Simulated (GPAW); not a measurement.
# Core-hole calculation of the Cl K edge in KClO3 (R3m), part 2 of 3

What does one-electron theory with a core hole give for the Cl K edge of KClO3 (R3m)?

GPAW 26.7.0; X-ray absorption from dipole matrix elements to empty bands, plane-wave PAW LDA.

So far. Step 2 (The field without a hole): The mesh shows a gap of 5.04 eV, so the hole is first treated in a charged cell, without the excited electron. Step 3 (Spectrum without a core hole, Cl atom 2): Main maxima below 24 eV (height): 0.6 eV (4.95), 4.7 eV (0.72), 9.7 eV (1.07) and 18.4 eV (0.75). A K edge sees empty p states on the absorber.

### 5. Spectrum with FCH, Cl atom 2

The holes are 7.4 Å apart. In GPAW the data set carries the hole's charge, so charge=0 means a charged cell and charge=-1 a neutral one. The excited electron is left out and a uniform background balances the charge. After the field has converged, empty bands are computed with the density fixed and the dipole matrix elements are summed.

xas.py reads:

```python
import numpy as np
from ase import Atoms
from ase.parallel import parprint, paropen
from gpaw import GPAW, PW, FermiDirac, Mixer, MixerDif, setup_paths
from gpaw.test import gen
setup_paths.insert(0, '.')
gen('Cl', name='fch1s', xcname='LDA', corehole=(1, 0, 1), write_xml=True)
from gpaw.mpi import world
world.barrier()

atoms = Atoms('K4Cl4O12',
    cell=[[-5.8240164, -3.36249744, 3.0349034],
     [5.8240164, -3.36249744, 3.0349034],
     [0, 6.72499487, 3.0349034]],
    scaled_positions=[[0.981463, 0.981463, 0.981463],
     [0.481463, 0.481463, 0.981463],
     [0.481463, 0.981463, 0.481463],
     [0.981463, 0.481463, 0.481463],
     [0.489136, 0.489136, 0.489136],
     [0.989136, 0.989136, 0.489136],
     [0.989136, 0.489136, 0.989136],
     [0.489136, 0.989136, 0.989136],
     [0.6208065, 0.6208065, 0.412752],
     [0.1208065, 0.1208065, 0.412752],
     [0.1208065, 0.6208065, 0.912752],
     [0.6208065, 0.1208065, 0.912752],
     [0.6208065, 0.412752, 0.6208065],
     [0.1208065, 0.912752, 0.6208065],
     [0.1208065, 0.412752, 0.1208065],
     [0.6208065, 0.912752, 0.1208065],
     [0.412752, 0.6208065, 0.6208065],
     [0.912752, 0.1208065, 0.6208065],
     [0.912752, 0.6208065, 0.1208065],
     [0.412752, 0.1208065, 0.1208065]],
    pbc=True)
atoms.calc = calc = GPAW(legacy_gpaw=True, mode=PW(500), xc='LDA', setups={4: 'fch1s'},
    kpts={'size': (3, 3, 3), 'gamma': True}, occupations=FermiDirac(0.02),
    charge=0, mixer=Mixer(0.1, 5, 50), maxiter=150,
    convergence={'density': 0.0001}, txt='scf.txt')
energy = atoms.get_potential_energy() + calc.get_reference_energy()
ef = calc.get_fermi_level()
out = dict(energy=energy, fermi=ef, forces=atoms.get_forces().tolist())
parprint(f'all-electron energy {energy:.4f} eV, Fermi level {ef:.4f} eV')
ev = np.array([[calc.get_eigenvalues(k, s) for k in range(len(calc.get_ibz_k_points()))] for s in range(calc.get_number_of_spins())])
out['homo'], out['lumo'], out['counts'] = ev[ev < ef].max(), ev[ev > ef].min(), sorted(set((ev < ef).sum((0, 2)).tolist()))
out['filled'] = (ev[:, 0] < ef).sum(1).tolist()

from ase.units import Ha
from gpaw.xas import dipole_matrix_elements
nb = int(calc.get_number_of_electrons() / 2) + 214
top, nb = nb, nb + 8 + nb // 12
nscf = calc.fixed_density(kpts={'size': (3, 3, 3), 'gamma': True}, nbands=nb,
    convergence={'bands': top, 'eigenstates': 1e-5}, maxiter=60, txt='nscf.txt')
cell = atoms.cell.array
ops = [cell.T @ U.T @ np.linalg.inv(cell.T) for U in nscf.wfs.kd.symmetry.op_scc]
filled = [68]  # bands filled in the ground state, by spin
E = np.arange(-6, 34, 0.1)
fwhm = np.interp(E, [4, 25], [0.9, 3.5])
Y, X, zero, highest = 0, 0, 1e9, 1e9
for spin in range(nscf.get_number_of_spins()):
    wfs = nscf.wfs
    A = dipole_matrix_elements(wfs.setups[4])
    eps = np.zeros((wfs.kd.nibzkpts, nb))
    d = np.zeros((3, A.shape[1], wfs.kd.nibzkpts, nb), complex)
    for kpt in wfs.kpt_u:
        if kpt.s == spin and 4 in kpt.P_ani:
            eps[kpt.k] = kpt.eps_n * Ha
            d[:, :, kpt.k] = (kpt.weight * wfs.nspins / 2) ** 0.5 * np.inner(A, kpt.P_ani[4])
    world.sum(eps)
    world.sum(d)
    T = np.einsum('amkn,bmkn->abkn', d, d.conj()).real
    T = sum(np.einsum('ai,ijkn,bj->abkn', R, T, R) for R in ops) / len(ops)
    empty = np.ones_like(eps, bool) & (np.arange(nb) >= filled[spin])
    zero, highest = min(zero, eps[empty].min()), min(highest, eps[:, top - 1].min())
    lines = [(eps, T, empty)] if spin == 0 else lines + [(eps, T, empty)]
for eps, T, empty in lines:
    f = np.einsum('aakn->akn', T).reshape(3, -1)
    x = eps.ravel() - zero
    w = np.interp(x, E, fwhm) / 2.35482
    g = np.exp(-0.5 * ((E[:, None] - x) / w) ** 2) / (w * (2 * np.pi) ** 0.5)
    Y = Y + (f * empty.ravel()) @ g.T
    X = X + (f * ~empty.ravel()) @ g.T
out.update(E=E.round(2).tolist(), xas=Y.tolist(), xes=X.tolist(), zero=zero, valid=highest - zero, nk=len(eps), nb=nb)
for i in range(0, len(E), 10):
    parprint(f'{E[i]:7.2f}', *(f'{v:10.3e}' for v in Y[:, i]))
import json
with paropen('out.json', 'w') as f:
    json.dump(out, f)
```

Run with:

```bash
OMP_NUM_THREADS=1 mpirun -n 4 gpaw python xas.py
```

Numbers of over 12 decimals in the logs are rounded to 6 here.

The program printed:

```text
Input parameters:
  convergence: {density: 0.0001}
  kpts: {gamma: True,
         size: (3, 3, 3)}
  maxiter: 150
  mixer: {backend: pulay,
          beta: 0.1,
          method: separate,
          nmaxold: 5,
          weight: 50}
  mode: {ecut: 500.0,
         name: pw}
  occupations: {fixmagmom: False,
                name: fermi-dirac,
                width: 0.02}
  setups: {4: fch1s}

Initialize ...

[... PAW data sets ...]

Reference energy: -136938.026323  # eV

Spin-paired calculation

[... convergence settings ...]
Symmetries present (total): 2
  [... symmetry matrices ...]

27 k-points: 3 x 3 x 3 Monkhorst-Pack grid
10 k-points in the irreducible part of the Brillouin zone
       k-points in crystal coordinates                weights
   0:     0.00000000    0.00000000    0.00000000          1/27
   1:     0.00000000    0.00000000    0.33333333          2/27
   2:     0.33333333   -0.33333333    0.00000000          2/27
   3:     0.33333333   -0.33333333    0.33333333          4/27
   4:     0.33333333    0.00000000   -0.33333333          4/27
   5:     0.33333333    0.00000000    0.00000000          4/27
   6:     0.33333333    0.00000000    0.33333333          4/27
   7:     0.33333333    0.33333333   -0.33333333          2/27
   8:     0.33333333    0.33333333    0.00000000          2/27
   9:     0.33333333    0.33333333    0.33333333          2/27

Wave functions: Plane wave expansion
  Cutoff energy: 500.000 eV
  Number of coefficients (min, max): 9050, 9119
  Pulay-stress correction: 0.000000 eV/Ang^3 (de/decut=0.000000)
  Using FFTW library
  Wavefunction extrapolation:
    Improved wavefunction reuse through dual PAW basis

Occupation numbers: Fermi-Dirac:
  width: 0.0200  # eV

Eigensolver
   Davidson(niter=2)

Densities:
  Coarse grid: 40*40*40 grid
  Fine grid: 80*80*80 grid
  Total Charge: 1.000000

Density mixing:
  Method: separate
  Backend: pulay
  Linear mixing parameter: 0.1
  old densities: 5
  Width of damping distribution: 1.1
  Damping of long wavelength oscillations: 50

[... Hamiltonian set-up ...]
Number of atoms: 20
Number of atomic orbitals: 84
Number of bands in calculation: 84
Number of valence electrons: 136
Bands to converge: occupied

... initialized

Initializing position-dependent things.

Density initialized from atomic densities
Creating initial wave functions:
  84 bands from LCAO basis set

               Cl    K       Cl
                       K
                O             O
                   Cl
          O  K    O     O  K    O
                    OCl

              O       O
                O       O

Atomic positions and initial magnetic moments

Positions:
   0 K     -0.000000   -0.000000    8.935936    ( 0.0000,  0.0000,  0.0000)
   1 K      0.000000    3.362497    5.901033    ( 0.0000,  0.0000,  0.0000)
   2 K      2.912008   -1.681249    5.901033    ( 0.0000,  0.0000,  0.0000)
   3 K     -2.912008   -1.681249    5.901033    ( 0.0000,  0.0000,  0.0000)
   4 Cl     0.000000   -0.000000    4.453442    ( 0.0000,  0.0000,  0.0000)
   5 Cl    -0.000000   -3.362497    7.488345    ( 0.0000,  0.0000,  0.0000)
   6 Cl    -2.912008    1.681249    7.488345    ( 0.0000,  0.0000,  0.0000)
[...]
17 O     -4.612304    0.699583    5.020838    ( 0.0000,  0.0000,  0.0000)
  18 O     -1.700295   -4.344163    5.020838    ( 0.0000,  0.0000,  0.0000)
  19 O     -1.700295   -0.981666    1.985935    ( 0.0000,  0.0000,  0.0000)

Unit cell:
           periodic     x           y           z      points  spacing
  1. axis:    yes   -5.824016   -3.362497    3.034903    40     0.1690
  2. axis:    yes    5.824016   -3.362497    3.034903    40     0.1690
  3. axis:    yes    0.000000    6.724995    3.034903    40     0.1690

  Lengths:   7.378089   7.378089   7.378089
  Angles:  104.252705 104.252705 104.252705

Effective grid spacing dv^(1/3) = 0.1773

iter:   1  -117.027693
iter:   2  -108.814132   -0.81  -0.94
iter:   3  -101.630555   -0.77  -1.06
iter:   4  -101.392331   -1.58  -1.40
iter:   5  -101.225617   -2.24  -1.67
iter:   6  -101.201718   -3.14  -2.21
iter:   7  -101.186802c  -3.62  -2.43
iter:   8  -101.185991c  -3.87  -2.68
iter:   9  -101.184893c  -4.56  -2.96
iter:  10  -101.184752c  -5.77  -3.16
iter:  11  -101.184599c  -5.43  -3.25
iter:  12  -101.184617c  -5.81  -3.53
iter:  13  -101.184607c  -5.80  -3.65
iter:  14  -101.184590c  -6.81  -3.94
iter:  15  -101.184584c  -6.74  -4.13c
iter:  16  -101.184582c  -7.55c -4.32c

Converged after 16 iterations.

Dipole moment: (-0.000000, 0.000000, 31.852665) |e|*Ang

Energy contributions relative to reference atoms: (reference = -136938.026323)

Kinetic:         -8.273450
Potential:      +23.066555
External:        +0.000000
XC:            -113.459069
Entropy (-ST):   -0.000000
Local:           -2.518617
SIC:             +0.000000
--------------------------
Free energy:   -101.184582
Extrapolated:  -101.184582

Showing only first 2 kpts
 Kpt  Band  Eigenvalues  Occupancy
  0    66      0.73478    2.00000
  0    67      0.73478    2.00000
  0    68      2.57950    0.00000
  0    69      2.57950    0.00000

  1    66      0.63282    2.00000
  1    67      0.71691    2.00000
  1    68      2.60772    0.00000
[...]
Fermi level: 1.21523

Gap: 1.821 eV
Transition (v -> c):
  (s=0, k=7, n=67, [0.33, 0.33, -0.33]) -> (s=0, k=0, n=68, [0.00, 0.00, 0.00])
Direct/indirect transitions are different
Direct gap: 1.829 eV
Transition at: (s=0, k=7, n=67, [0.33, 0.33, -0.33])

Forces in eV/Ang:
  0 K     0.00000   -0.00000    0.23443
  1 K     0.00000    0.13969    0.04104
  2 K     0.12097   -0.06984    0.04104
  3 K    -0.12097   -0.06984    0.04104
  4 Cl    0.00000    0.00000    0.30117
  5 Cl    0.00000   -0.01545    0.35429
  6 Cl   -0.01338    0.00773    0.35429
[...]
17 O    -0.10118   -0.06690   -0.18404
 18 O    -0.10853   -0.05417   -0.18404
 19 O     0.00642    0.00371    0.03986
Scalar-relativistic atomic LDA calculation for Cl (Chlorine, Z=17)
Core hole in 1s state (1s occupation: 1.0)
450 radial gridpoints.
|------------------------------------------------|
|------------------------------------------------|
[... the atom generator's iteration count ...]

Energy contributions:
-------------------------
Kinetic:     +356.732518
XC:           -22.239746
Potential:   -690.338691
-------------------------
Total:       -355.845919

state      eigenvalue         ekin         rmax
-----------------------------------------------
1s^1.0 :  -107.726002   141.772241        0.059
2s^2.0 :   -10.972790    23.767707        0.349
2p^6.0 :    -8.968435    23.615349        0.282
3s^2.0 :    -1.303438     4.240034        1.185
3p^5.0 :    -0.820961     3.450540        1.257
-----------------------------------------------
(units: Bohr and Hartree)

Generating PAW setup
Kinetic energy of the core from tauc = 331.998599
Cutoffs:
rc(s)=1.500
rc(p)=1.500
rc(d)=1.500
rc(vbar)=1.350
rc(comp)=1.500
rc(nct)=1.500

Kinetic energy of the core states: 330.999752
Charge: 1.0
Core electrons: 9.0
Valence electrons: 7.0
Pseudo-core charge: 0.090694
Shape function alpha=4.444
Pseudo-electron charge 7.494753
state    eigenvalue         norm
--------------------------------
3s(2) :    -1.303438     1.198160
*s    :    -0.303438
3p(5) :    -0.820961     1.001548
*p    :     0.179039
*d    :     0.000000
--------------------------------

Diagonalizing with gridspacing h=0.050

state   all-electron     PAW
-------------------------------
3s:      -1.303438    -1.304343
3p:      -0.820961    -0.822054
*d:                   -0.151956
*f:                   -0.015229
-------------------------------
all-electron energy -137039.2109 eV, Fermi level 1.2152 eV
[...]
31.00  1.067e-06  1.067e-06  1.776e-06
  32.00  1.056e-06  1.056e-06  1.912e-06
  33.00  1.083e-06  1.083e-06  2.086e-06
```

It took 5.3 min on 4 MPI ranks of Arm Neoverse V2, shared host; peak memory 0.55 GiB.

The Cl K spectrum, Cl atom 2, full core hole (charged cell) (energy from the lowest empty level; intensity scaled to a mean of 1 over the first 20 eV; polarised curves are means over the symmetry-equivalent atoms):

| E (eV) | isotropic | ε ⊥ c | ε ∥ c |
| --- | --- | --- | --- |
| -2.0 | 0.00 | 0.00 | 0.00 |
| -0.5 | 4.07 | 6.07 | 0.07 |
| 1.0 | 3.06 | 0.80 | 7.59 |
| 2.5 | 0.00 | 0.00 | 0.00 |
| 4.0 | 0.31 | 0.24 | 0.45 |
| 5.5 | 0.23 | 0.27 | 0.17 |
| 7.0 | 0.48 | 0.58 | 0.28 |
| 8.5 | 0.35 | 0.43 | 0.18 |
| 10.0 | 0.55 | 0.66 | 0.33 |
| 11.5 | 1.45 | 1.71 | 0.92 |
| 13.0 | 1.43 | 1.47 | 1.36 |
| 14.5 | 0.85 | 0.95 | 0.64 |
| 16.0 | 0.70 | 0.81 | 0.48 |
| 17.5 | 0.63 | 0.77 | 0.35 |
| 19.0 | 0.56 | 0.66 | 0.37 |
| 20.5 | 0.48 | 0.45 | 0.52 |
| 22.0 | 0.39 | 0.30 | 0.58 |
| 23.5 | 0.38 | 0.26 | 0.61 |
| 25.0 | 0.40 | 0.29 | 0.63 |
| 26.5 | 0.44 | 0.34 | 0.64 |
| 28.0 | 0.48 | 0.38 | 0.66 |
| 29.5 | 0.49 | 0.40 | 0.65 |
| 31.0 | 0.50 | 0.41 | 0.68 |

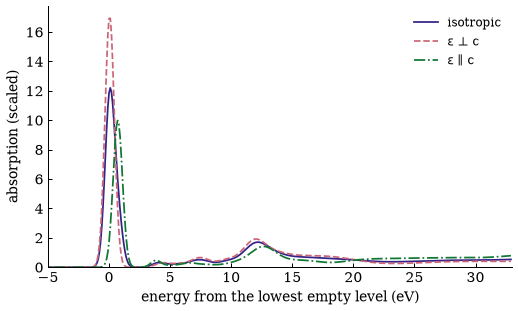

The Cl K edge, Cl atom 2, full core hole (charged cell): main maxima at 0.1 and 12.2 eV.

Main maxima below 24 eV (height): 0.1 eV (12.20) and 12.2 eV (1.71). 

The hole costs E(hole) − E(ground) = 2830.12 eV, and the lowest empty level of the hole cell on the spectrum's mesh lies at 2.58 eV, which puts the zero at 2832.70 eV. One term is added: -17.80 eV, since the hole is spin-paired here and a spin-polarised one costs that much less in the free atom (computed apart). The photon energy is then 2814.90 eV. The functional and the charged cell's background leave an error in such absolute values: in the free atom LDA prices this hole 9.7 eV below PBE (computed apart), and PBE is itself good to a few eV.

### 6. Reference energy of the supercell

The cutoff changes for the next run, so it gets a reference energy of its own.

scf.py reads:

```python
import numpy as np
from ase import Atoms
from ase.parallel import parprint, paropen
from gpaw import GPAW, PW, FermiDirac, Mixer, MixerDif, setup_paths
from gpaw.test import gen
setup_paths.insert(0, '.')
gen('Cl', name='nch1s', xcname='LDA', corehole=(1, 0, 0), write_xml=True)
from gpaw.mpi import world
world.barrier()

atoms = Atoms('K4Cl4O12',
    cell=[[-5.8240164, -3.36249744, 3.0349034],
     [5.8240164, -3.36249744, 3.0349034],
     [0, 6.72499487, 3.0349034]],
    scaled_positions=[[0.981463, 0.981463, 0.981463],
     [0.481463, 0.481463, 0.981463],
     [0.481463, 0.981463, 0.481463],
     [0.981463, 0.481463, 0.481463],
     [0.489136, 0.489136, 0.489136],
     [0.989136, 0.989136, 0.489136],
     [0.989136, 0.489136, 0.989136],
     [0.489136, 0.989136, 0.989136],
     [0.6208065, 0.6208065, 0.412752],
     [0.1208065, 0.1208065, 0.412752],
     [0.1208065, 0.6208065, 0.912752],
     [0.6208065, 0.1208065, 0.912752],
     [0.6208065, 0.412752, 0.6208065],
     [0.1208065, 0.912752, 0.6208065],
     [0.1208065, 0.412752, 0.1208065],
     [0.6208065, 0.912752, 0.1208065],
     [0.412752, 0.6208065, 0.6208065],
     [0.912752, 0.1208065, 0.6208065],
     [0.912752, 0.6208065, 0.1208065],
     [0.412752, 0.1208065, 0.1208065]],
    pbc=True)
atoms.calc = calc = GPAW(legacy_gpaw=True, mode=PW(120), xc='LDA', setups={4: 'nch1s'},
    kpts={'size': (3, 3, 3), 'gamma': True}, occupations=FermiDirac(0.02),
    charge=0, mixer=Mixer(0.1, 5, 50), maxiter=150,
    convergence={'density': 0.0001}, txt='scf.txt')
energy = atoms.get_potential_energy() + calc.get_reference_energy()
ef = calc.get_fermi_level()
out = dict(energy=energy, fermi=ef, forces=atoms.get_forces().tolist())
parprint(f'all-electron energy {energy:.4f} eV, Fermi level {ef:.4f} eV')
ev = np.array([[calc.get_eigenvalues(k, s) for k in range(len(calc.get_ibz_k_points()))] for s in range(calc.get_number_of_spins())])
out['homo'], out['lumo'], out['counts'] = ev[ev < ef].max(), ev[ev > ef].min(), sorted(set((ev < ef).sum((0, 2)).tolist()))
out['filled'] = (ev[:, 0] < ef).sum(1).tolist()
import json
with paropen('out.json', 'w') as f:
    json.dump(out, f)
```

Run with:

```bash
OMP_NUM_THREADS=1 mpirun -n 4 gpaw python scf.py
```

The program printed:

```text
Input parameters:
  convergence: {density: 0.0001}
  kpts: {gamma: True,
         size: (3, 3, 3)}
  maxiter: 150
  mixer: {backend: pulay,
          beta: 0.1,
          method: separate,
          nmaxold: 5,
          weight: 50}
  mode: {ecut: 120.0,
         name: pw}
  occupations: {fixmagmom: False,
                name: fermi-dirac,
                width: 0.02}
  setups: {4: nch1s}

Initialize ...

[...]
3s(2) :    -0.760282     1.143215
*s    :     0.239718
3p(5) :    -0.319739     1.008389
*p    :     0.680261
*d    :     0.000000
--------------------------------

Diagonalizing with gridspacing h=0.050

state   all-electron     PAW
-------------------------------
3s:      -0.760282    -0.760987
3p:      -0.319739    -0.320416
*d:                    0.046341
*f:                    0.076040
-------------------------------
all-electron energy -139228.3375 eV, Fermi level 5.4650 eV
[key lines of the parts left out:]
Converged after 20 iterations.
Dipole moment: (0.000000, -0.000000, 33.467970) |e|*Ang
Free energy:   +545.757764
Fermi level: 5.46504
```

It took 12 s on 4 MPI ranks; peak memory 0.2 GiB; 50 s of CPU time.

The run finished; it serves as a test, and its numbers are not taken as the result.

(Continued in part 3 of 3.)

[Banner, clock and machine lines of the logs are left out without a mark of their own.]

[Logs are printed without paths, hosts, clocks, repeated set-up lines and the standing remarks that a program may print on its own settings, such as how far it seeks lower states.]

[Hosts, paths, dates, database ids (printed as entryN), source tags and the programs' standing remarks are cut or masked in the printed files.]

[Lists of maxima count a maximum above −3 eV only where it reaches 4 % of the highest in the window and stands out from its surroundings by 2 % of it (1.5 % where it reaches 55 %); shoulders and weaker maxima are passed over, and of the rest the first, up to two pre-edge ones and the few strongest are named.]
